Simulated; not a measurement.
# BaTe: density of states, PBEsol, RPBE and r²SCAN

BaTe in the cubic space group Fm3̄m; a = 6.820 Å. The same cell was run with PBEsol, RPBE and r²SCAN. Each set counts from its own valence-band top. Curves are smoothed (Gaussian, σ = 0.1 eV).

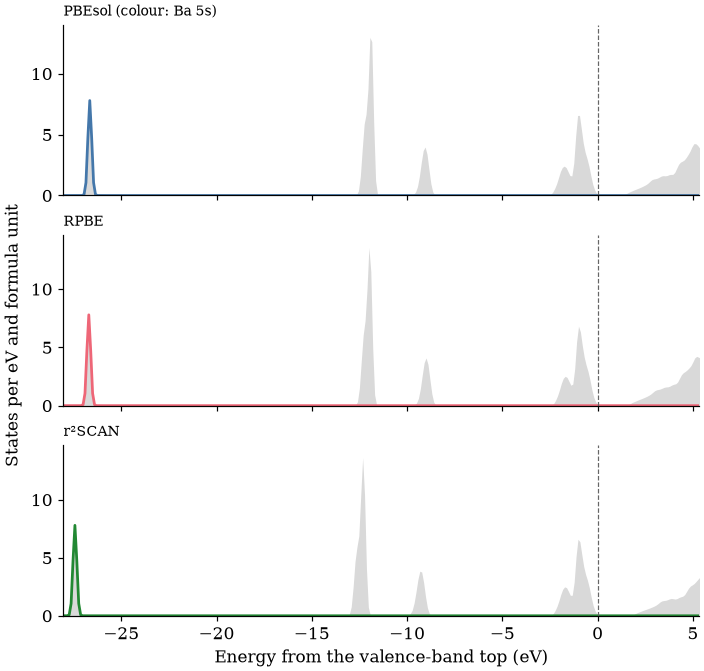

Means are taken over the group of filled bands that holds most of a shell.

```
 level  gap (eV)  mean energy of filled Ba 5s (eV)  mean energy of filled Te 5s (eV)  mean energy of filled Te 5p (eV)
PBEsol      1.34                            −26.65                             −9.09                             −1.08
  RPBE      1.54                            −26.71                             −9.03                             −1.05
r²SCAN      1.78                            −27.43                             −9.31                             −1.06
```

r²SCAN gives the widest gap, 1.78 eV, and PBEsol the narrowest, 1.34 eV. Counted from the valence-band top, the filled Ba 5s states lie at −26.65 eV on average with PBEsol and at −27.43 eV with r²SCAN.

The run has no spin–orbit coupling, which matters for Te.

Unless a measurement is named, the values are calculated.

Wall times of the underlying runs (SCF, bands and DOS, BaTe, 2 atoms, k-mesh 8×8×8, dense mesh 12×12×12), all on 2 threads of Arm Neoverse V2, shared host:

| level | cutoff | wall time |
| --- | --- | --- |
| PBEsol | 420 eV | 6.2 s |
| RPBE | 420 eV | 6.2 s |
| r2SCAN | 500 eV | 11 s |
